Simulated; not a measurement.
**Band-structure calculation, with input and output: MoS₂**

System: MoS₂ (slab, 3 atoms in the cell).
Method: DFT r2SCAN, scalar-relativistic, plane waves, PAW, no spin polarisation.

The structure derives from an entry of the Crystallography Open Database. Figures and captions count atoms from 1; the log counts them from 0 in places.

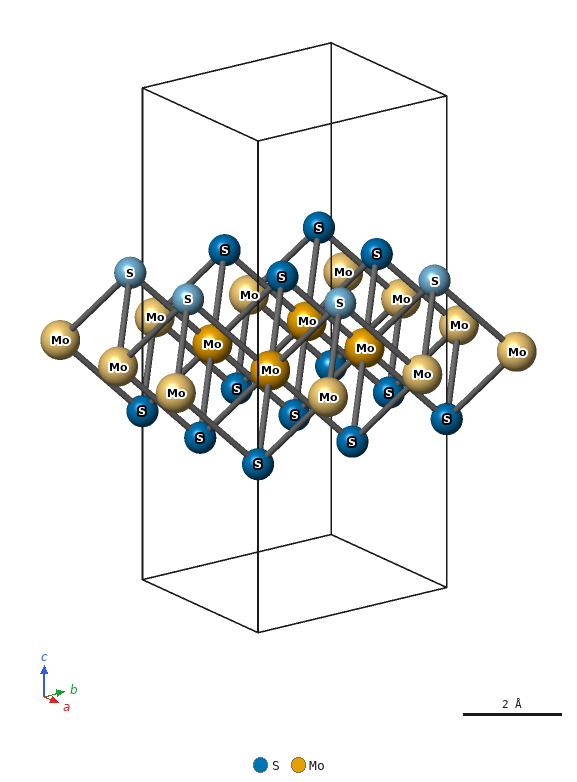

*The structure (ball-and-stick view of the 2 × 2 repeat of the cell, with the vacuum cut short, seen slightly off an axis; neighbours outside the cell are drawn fainter). An atom can appear more than once, as a periodic image.*

Input:
```yaml
crystal:
  lattice:
    - [3.1356825443, 0.0, 0.0]
    - [-1.5678412721, 2.7155807416, 0.0]
    - [0.0, 0.0, 32.4115723039]
  atoms:
    - { symbol: S, position: [0.0, 0.0, 0.4503774699] }
    - { symbol: Mo, position: [0.6666666667, 0.3333333333, 0.5] }
    - { symbol: S, position: [0.3333333333, 0.6666666667, 0.5496225301] }
  periodic: [true, true, false]
basis:
  ecutwfc: 500
kpoints:
  mp_grid: { grid: [18, 18, 1] }
  band_path:
    path:
      - [0, 0, 0]
      - [0.5, 0, 0]
      - [0.3333333333333, 0.3333333333333, 0]
      - [0, 0, 0]
    npoints: 8
hamiltonian:
  xc: r2scan
scf:
  occupations: { method: gaussian, width: 0.1 }
output:
  forces: true
  stress: true
  eigenvalues: true
  populations: true
  write_density: true
  write_potential: true
  elf: true
  volumetric_format: npy
```

Launch command:
```bash
dft run input.yaml --threads 2 --pin off --max-ram 5120MiB --backend cpu --events-out ev --progress --plain --runs-dir out
```

Output:
```
Engine: dft, x86_64-unknown-linux-gnu
Pseudopotentials: kind: paw
Pseudopotential: S, paw, valence charge 6, recommended cutoff 500 eV (meta_gga), S.paw
Pseudopotential: Mo, paw, valence charge 14, recommended cutoff 500 eV (meta_gga), Mo.paw
Functional definition: r2SCAN
  parameter k0 = 0.174
  parameter k1 = 0.065
  parameter a1 = 4.9479
  exchange = r2scan_x(k0 = k0, k1 = k1, a1 = a1)
  correlation = r2scan_c
Crystal: 3 atoms, lattice volume = 275.991 Å³
Basis set: ecut = 500 eV, 7007 PW (Γ), exchange–correlation on 96×96×960 points (64 copies of the dense FFT grid, shifted against one another)
Bands: 17, of which v1, the nominal top of the filled ones, is band 13 counted from 1 (12 counted from 0)
Symmetry: 12 space group operations
Space group: P-3m1 (ITA 164), of the structure as read, at distance tolerance 6.5e-5 Å
k-points: 37 of 324
Non-local potential: S, projectors of the file, l = 0: 2, l = 1: 2, l = 2: 2
Non-local potential: Mo, projectors of the file, l = 0: 3, l = 1: 2, l = 2: 2, l = 3: 1
PAW form: soft (Blöchl's): semilocal exchange-correlation on the pseudo side does not see the compensation charge
PAW frozen core: S, regenerated for the run's functional (the file was generated under x = pbe(κ = 0.804, μ = 0.2195149727645171), c = pbe(β = 0.06672455060314922))
PAW frozen core: Mo, regenerated for the run's functional (the file was generated under x = pbe(κ = 0.804, μ = 0.2195149727645171), c = pbe(β = 0.06672455060314922))
PAW one-centre angular grid: S, 302 points (default); XC on 160 Gauss nodes
PAW one-centre angular grid: Mo, 590 points (default); XC on 160 Gauss nodes
Initial density: superposition of atomic densities (neutral atoms: chi_scale 0, normalization atom), corrected by the library's trained network
Initial wavefunctions: pseudopotential atomic-orbital guess
Functional: x = r2scan, c = r2scan; τ floored in thin density (d = 2e-4 eV/Å³)
SCF iter   1: F=—  HF=-6781.170185 eV  |F-HF|=—  |Δ(HF+E_count)|=         —  Δρ=5.09e-3  dr2=1.60e-1  dr2_τ=5.02e-2  ethr=1.77e-3  ⟨swp⟩=13.8  Hψ=6192  notcnv=0
preconditioner: auto → LDOS  [metal: Δε(μ)=0.033 eV  Ē_g=8.414 eV  σ=0.100 eV  W_gap=0.18  n_scr=18 (ndim 8)  ℏωp=9.5 eV  f_vac=0.779  D(μ)=1.36/eV (n_scr^D=8)  β→1.0]
SCF iter   2: F=—  HF=-6781.183712 eV  |F-HF|=—  |Δ(HF+E_count)|=   1.35e-2  Δρ=1.83e-3  dr2=1.76e-2  dr2_τ=7.86e-3  ethr=6.15e-4  ⟨swp⟩=3.6  Hψ=1643  notcnv=0
SCF iter   3: F=—  HF=-6781.183367 eV  |F-HF|=—  |Δ(HF+E_count)|=   3.45e-4  Δρ=5.77e-4  dr2=2.31e-3  dr2_τ=1.39e-4  ethr=6.75e-5  ⟨swp⟩=3.6  Hψ=1429  notcnv=0
SCF iter   4: F=—  HF=-6781.183352 eV  |F-HF|=—  |Δ(HF+E_count)|=   1.51e-5  Δρ=1.43e-4  dr2=6.21e-5  dr2_τ=3.16e-6  ethr=8.90e-6  ⟨swp⟩=3.1  Hψ=1178  notcnv=0
SCF iter   5: F=—  HF=-6781.183332 eV  |F-HF|=—  |Δ(HF+E_count)|=   1.97e-5  Δρ=3.01e-5  dr2=1.99e-6  dr2_τ=1.16e-7  ethr=2.39e-7  ⟨swp⟩=3.6  Hψ=1579  notcnv=0
SCF iter   6: F=—  HF=-6781.183337 eV  |F-HF|=—  |Δ(HF+E_count)|=   4.78e-6  Δρ=1.35e-5  dr2=8.98e-7  dr2_τ=4.19e-8  ethr=7.64e-9  ⟨swp⟩=3.8  Hψ=1618  notcnv=0
SCF iter   7: F=-6781.183337 eV  HF=-6781.183337 eV  |F-HF|=3.78e-8  |Δ(HF+E_count)|=   3.33e-7  Δρ=3.58e-6  dr2=3.15e-8  dr2_τ=8.85e-10  ethr=3.85e-10  ⟨swp⟩=18.5  Hψ=8396  notcnv=0
SCF 1 converged in 7 iterations: F = -6781.183337 eV  dr2 = 3.15e-8
  greatest PAW one-centre occupation: 0.996 electrons in one spin orbital (limit 2), on the Mo atom at site 1 (counted from 0), in its partial waves of l = 0
```

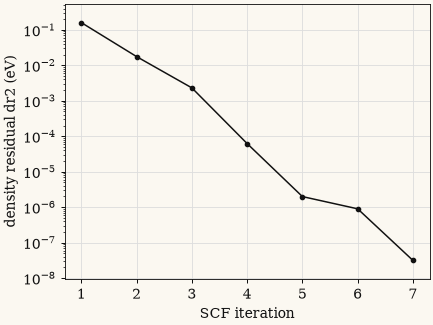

*Convergence of the self-consistent field: density residual dr2 against the SCF iteration.*

The residual falls at every step.

```
NSCF: frozen V_eff on 25 k-points
WARN: The output density's exchange-correlation potential varies sharply where the density is thin. Do not read a vacuum level from v_tot or v_xc, or from such a field of the output density. On a cell that repeats whose density bears no net charge and no dipole along the vacuum's axis use v_es (v_loc + v_h of the components); under efield.dipole_correction with no amplitude use v_es + v_field, which holds any external_charges[].barrier, or the levels of the report's work_function block, which leave it out; under a non-zero efield.amplitude the vacuum is tilted and has no level; on a cell that repeats and bears such a dipole with no correction it is tilted too, and efield.dipole_correction with no amplitude gives each side of its ramp a level where efield: is served; in a cell that repeats whose density bears a net charge (total_charge, or a fill off its count) it is curved and has none; of a slab under crystal.periodic whose density bears no net charge use v_es, which has a level on each side, short of where the two are joined; of another it falls or rises all the way out and has none; of a slab beside external_charges read slab_vacuum_level instead, which it has where they leave it neutral. The grid or the basis barely resolves most such structure, and the values can differ between equally converged runs; as a rule a tighter scf.convergence.dr2_threshold does not remove it. Where the density itself ripples (under the LDA too) a higher basis.ecutwfc lessens it. The files hold the spikes' plane waves up to the density's cutoff. Files: v_tot_of_output_density and the like, and their columns of v_z.tsv (output.write_potential); v_xc_of_output_density and the like, and their columns of v_comp_z.tsv (output.write_potential_components). Measured: with its Gaussian average of σ = 0.25 Å subtracted twice, the exchange-correlation potential is over 0.1 eV at 5153 of the grid points where the equally averaged density (valence and model cores) is under 1e-3 e/Å³, and 0.278 eV at the most among them, at an averaged density of 5.2e-10 e/Å³. The input density's (outcome.potential() and, of a run that writes arrays, v_tot and v_xc) is over 0.1 eV, so measured, at 548 points of its own thin density, 0.469 eV at the most. See output.write_potential in the manual, Limitations
SCF converged after 7 iterations
Free energy (F): -6781.183337 eV
Harris-Foulkes:  -6781.183337 eV  (|F-HF|=3.78e-8)
Internal energy: -6781.175719 eV  (E = F + TS)
E sigma→0 (E₀):  -6781.179528 eV
Entropy (-TS):   -0.007618 eV (-2.539 meV/atom)
Fermi energy:    -5.196927 eV
--- Per-component energies (eV) ---
  E_band       = -597.222958
  E_kinetic    = 654.257692
  E_local      = -49501.534002  (includes V_loc(G=0)·N_el)
  E_nonlocal   = 198.783194
  E_hartree    = 24312.443361
  E_xc         = -361.926460
  E_vxc        = -445.389033  (∫ρ·V_xc dr)
  E_paw        = -4435.899723  (= ΣΔE_a)
  E_vpaw       = -154.239507  (= ΣTr[D̂ρ^β])
  E_aug_tail   = 0.000009  (compensation charges beyond the density's cutoff)
  E_vtau       = 26.028171  (kinetic-family band-sum trace: ∫τ·v_τ [+ j·A + Jᵃ·Aᵃ] dr)
  E_ewald      = 22353.140946
  E_core_change = -0.440737  (= ΣΔE_core)
  E_smearing   = -0.007618  (= −TS)
  E_closure    = 0.000000  (closes the sum)
  Σ components = -6781.183337   (vs F -6781.183337, Δ=0.00e0)
--- Forces (eV/Å), atoms counted from 1 ---
  atom   1  S      0.00000000     0.00000000     0.18646713
  atom   2  Mo     0.00000000    -0.00000000     0.00000000
  atom   3  S     -0.00000000    -0.00000000    -0.18646713
  max |Σ_I F_I| component: 2.78e-17 eV/Å
--- 2D stress c σ (N/m, compression-positive) ---
        1.963162      -0.000000       0.000000
       -0.000000       1.963162       0.000000
        0.000000       0.000000       0.000000
  P = ½ c Tr σ = 1.9632 N/m
--- Band table (eV; the first three rows and the last of 37) ---
  k-point 0: bands = ["-69.0355", "-42.3745", "-42.2242", "-42.2242", "-20.9392", "-19.7644", "-12.0001", "-9.1480", "-9.1480", "-8.5557", "-6.4012", "-6.1294", "-6.1294", "-5.3424", "-5.3424", "-1.8300", "-1.8300"]
  k-point 1: bands = ["-69.0340", "-42.3717", "-42.2381", "-42.2274", "-20.8861", "-19.7455", "-11.9318", "-9.4561", "-9.1173", "-8.2964", "-6.5510", "-6.3529", "-6.3153", "-5.2251", "-5.1320", "-2.0045", "-1.8594"]
  k-point 2: bands = ["-69.0297", "-42.3636", "-42.2779", "-42.2365", "-20.7303", "-19.6902", "-11.7339", "-9.9294", "-9.0389", "-8.0068", "-7.2171", "-6.7241", "-6.3725", "-5.0599", "-4.7989", "-2.3759", "-1.9198"]
  k-point 36: bands = ["-68.9802", "-42.5354", "-42.5354", "-42.2690", "-18.6113", "-18.6113", "-11.1801", "-11.1801", "-11.0067", "-9.3800", "-9.3800", "-9.2743", "-4.7634", "-4.7634", "-4.1479", "-1.7719", "-1.7719"]
--- Löwdin populations: 3 sites ---
  site symbol       q [e]
     0      S      6.0938
     1     Mo     13.6110
     2      S      6.0938
  spilling = 0.007745 (of n_electrons = 26.000000)
```

File populations.tsv:
```
# site	symbol	l	j	q
# orbitals = lowdin
# n_electrons = 26.000000
# spilling = 0.007745
0	S	0_3S	-	1.778358
0	S	1_3P	-	4.315441
1	Mo	0_4S	-	1.966790
1	Mo	0_5S	-	0.502096
1	Mo	1_4P	-	5.996104
1	Mo	2_4D	-	5.146055
2	S	0_3S	-	1.778358
2	S	1_3P	-	4.315441
```

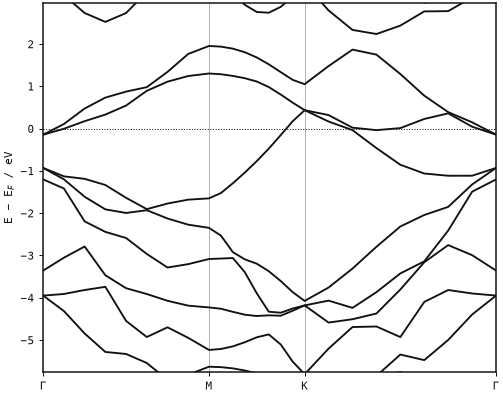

*Band structure along Γ–M–K–Γ, with energies from the Fermi level.*

Bands cross the Fermi level: a metal at this level of theory.

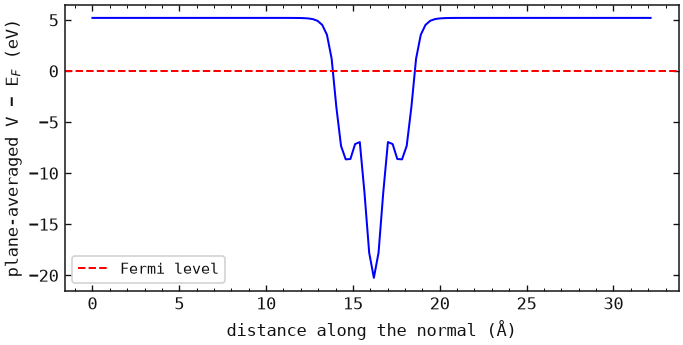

*Plane average of the electrostatic potential energy of an electron across the cell, from the Fermi level.*

The vacuum level lies 5.20 eV above the Fermi level.

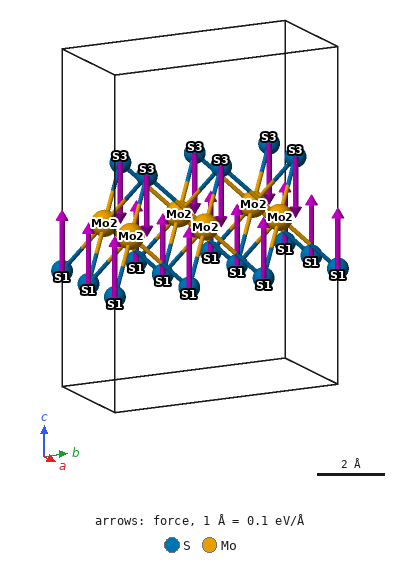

*Forces on the atoms as pink arrows (ball-and-stick view of the 2 × 3 repeat of the cell, with the vacuum cut short, seen slightly off an axis; atoms are numbered from 1 in the order of the input).*

The largest act on S1, S3 (0.19 eV/Å). The geometry is not a stationary point of this energy.

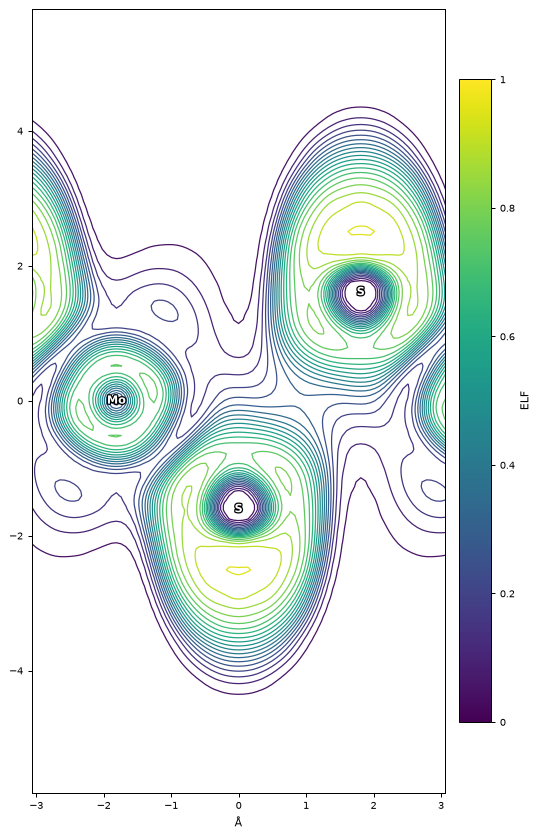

*Electron localisation function on the (110) plane of the calculation cell, a cut from vacuum to vacuum.*

Mo–S (2.42 Å): the ELF is about 0.40 at the midpoint. The strong features right at Mo lie inside the PAW spheres (semicore, d or f shells) and say nothing about bonding. Core electrons are frozen (PAW), so the fields are smoothed inside the atomic spheres.

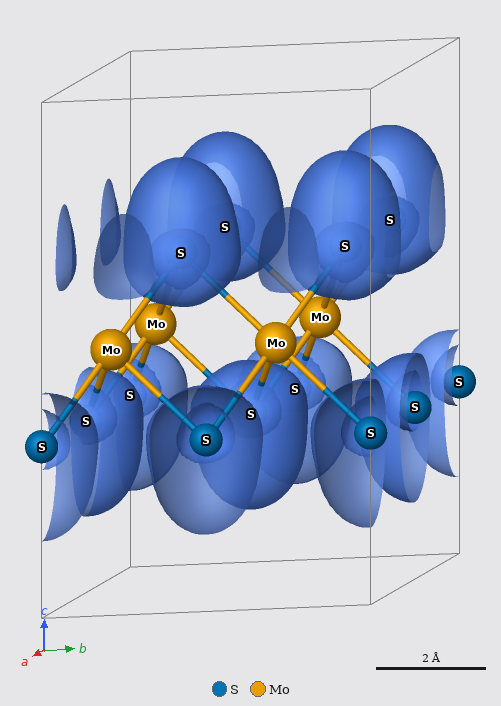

*Isosurface of the ELF at 0.7 (blue), seen slightly off an axis. Only the valence region is drawn (cores and ρ < 0.01 e/Å³ removed). Sticks mark near contacts.*

Profiles from the grid: Mo–S (2.42 Å): the ELF is about 0.40 at the midpoint.

Summary:

- outcome: converged
- electrons treated: 26
- free energy: −6781.1833 eV
- work function, top face: 5.20 eV
- work function, bottom face: 5.20 eV
- Fermi energy: −5.197 eV
- gap on the k-point mesh: none (metallic)
- work function (upper face): 5.20 eV
- largest force (length of the vector): 0.186 eV/Å
- hardware: 2 threads of AMD EPYC (Zen 3), 32 GiB of memory available, shared host
- wall time: 17 s (CPU time 33 s)
- peak memory: 1.2 GiB

The program warns: the exchange-correlation potential is rough where the density is thin.
